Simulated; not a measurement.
# Run report: C8H18MoO4 (charge −2), single-point calculation

System: C8H18MoO4 (MoO2(OtBu)2), charge −2.
Method: RKS r2SCAN0/STO-3G.

Some settings of this run were made unusual or wrong on purpose. The geometry comes from this level: PBE-D4/def2-SVP.

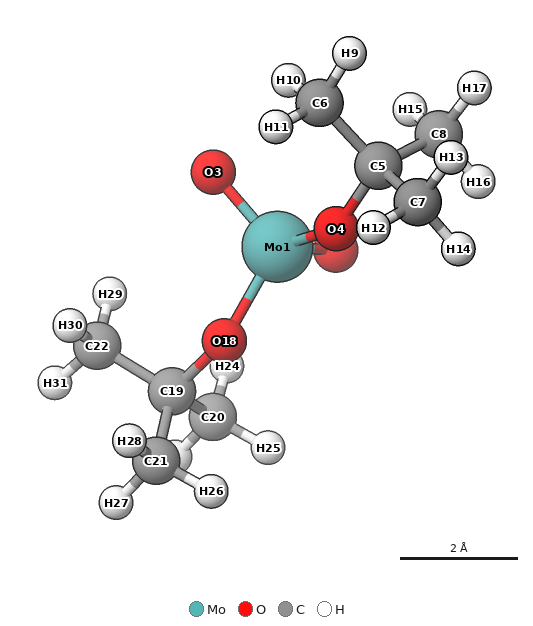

Figure 1. The structure (ball-and-stick view, seen at a tilt; atoms are numbered from 1 in the order of the input). Sticks mark near contacts. Bond lengths as drawn: C–C 1.53 Å, C–H 1.11 Å, C–O 1.45 Å and Mo–O 1.71 to 1.87 Å.

### Input file
```yaml
crystal:
  periodic: [false, false, false]
  atoms:
    - {symbol: Mo, position_ang: [0.515171, 0.012354, 0.637749]}
    - {symbol: O, position_ang: [0.327043, -0.011071, 2.334920]}
    - {symbol: O, position_ang: [2.197049, 0.045350, 0.341059]}
    - {symbol: O, position_ang: [-0.304698, 1.519363, -0.096194]}
    - {symbol: C, position_ang: [-0.096713, 2.951115, -0.183762]}
    - {symbol: C, position_ang: [1.176474, 3.200523, -0.998990]}
    - {symbol: C, position_ang: [-1.336832, 3.506816, -0.891956]}
    - {symbol: C, position_ang: [0.028793, 3.505977, 1.240425]}
    - {symbol: H, position_ang: [1.374089, 4.287367, -1.089046]}
    - {symbol: H, position_ang: [2.052615, 2.726598, -0.512760]}
    - {symbol: H, position_ang: [1.074321, 2.778482, -2.018513]}
    - {symbol: H, position_ang: [-1.444870, 3.050557, -1.895523]}
    - {symbol: H, position_ang: [-1.254637, 4.605379, -1.012057]}
    - {symbol: H, position_ang: [-2.249829, 3.283361, -0.305925]}
    - {symbol: H, position_ang: [0.915777, 3.081180, 1.753060]}
    - {symbol: H, position_ang: [-0.870156, 3.253581, 1.836797]}
    - {symbol: H, position_ang: [0.138277, 4.608593, 1.220276]}
    - {symbol: O, position_ang: [-0.255493, -1.507498, -0.120896]}
    - {symbol: C, position_ang: [-0.171371, -2.951470, -0.036389]}
    - {symbol: C, position_ang: [-0.505993, -3.370007, 1.399784]}
    - {symbol: C, position_ang: [-1.208200, -3.484310, -1.031325]}
    - {symbol: C, position_ang: [1.249572, -3.371586, -0.429713]}
    - {symbol: H, position_ang: [-0.474824, -4.473252, 1.499525]}
    - {symbol: H, position_ang: [0.218685, -2.935525, 2.117483]}
    - {symbol: H, position_ang: [-1.519800, -3.021429, 1.680366]}
    - {symbol: H, position_ang: [-2.222560, -3.132684, -0.757835]}
    - {symbol: H, position_ang: [-1.208335, -4.592459, -1.034180]}
    - {symbol: H, position_ang: [-0.979036, -3.129330, -2.055440]}
    - {symbol: H, position_ang: [1.996379, -2.937663, 0.265381]}
    - {symbol: H, position_ang: [1.488735, -3.023387, -1.454197]}
    - {symbol: H, position_ang: [1.350379, -4.474944, -0.402135]}
basis:
  gaussian: {orbitals: STO-3G, nuclear_model: gaussian}
total_charge: -2
hamiltonian: {xc: {name: r2SCAN0}}
scf: {omitted_lower_state_checks: [starts]}
```

Hardware: 4 threads of Arm Neoverse V1, 23 GiB of memory available, shared host.

Launch command:
```bash
dft run in.yaml --threads 4 --pin off --events-out ev --progress --plain --max-ram 6963MiB
```

### The program's output
```
Functional definition: r2SCAN0
  name "r2SCAN0"
  cite "Bursch, Neugebauer, Ehlert & Grimme, J. Chem. Phys. 156, 134105 (2022) doi:10.1063/5.0086040"
  cite "Furness, Kaplan, Ning, Perdew & Sun, J. Phys. Chem. Lett. 11, 8208 (2020) doi:10.1021/acs.jpclett.0c02405"
  cite "Furness, Kaplan, Ning, Perdew & Sun, J. Phys. Chem. Lett. 11, 9248 (2020) doi:10.1021/acs.jpclett.0c03077"
  parent r2scan
  parameter a = 0.25
  parameter k0 = 0.174
  parameter k1 = 0.065
  parameter a1 = 4.9479
  exchange = (1 - a)*r2scan_x(k0 = k0, k1 = k1, a1 = a1) + a*exact_x
  correlation = r2scan_c
these checks for a lower state are left out or cut short: starts
1480 factors; integrals over basis functions are off by at most 3.2e-4 eV
mean field evaluation 1: about -123691.6045 eV, gradient 5.0e1 eV
mean field evaluation 2: about -123523.5616 eV, gradient 2.3e2 eV
mean field evaluation 4: about -123701.0724 eV, gradient 1.1e1 eV
mean field evaluation 8: about -123701.4384 eV, gradient 3.9e-1 eV
mean field evaluation 16: about -123701.3905 eV, gradient 6.7e-3 eV
mean field -123701.39047439 eV, -4545.9422521197 hartree, gradient 7.4e-5 eV, S^2 0.000000; 0 other end points of the search recorded, 0 dependent functions left out
reference -123701.39048331 eV, -4545.9422524477 hartree; 71, 71 occupied and 34, 34 virtual orbitals, 1480 factors
Total energy: -123701.39048331 eV, -4545.9422524477 hartree
Checks for a lower state left out: starts
```

### Outcome

| quantity | value |
| --- | --- |
| outcome | converged |
| total energy | −123701.3905 eV |
| SCF solution under orbital rotations | stable |
| wall time | 10 s (CPU time 37 s) |
| peak memory | 0.51 GiB |

### Diagnosis

The input was spoiled on purpose: charge. The program still converged, but the numbers can't be taken as results for the intended system.
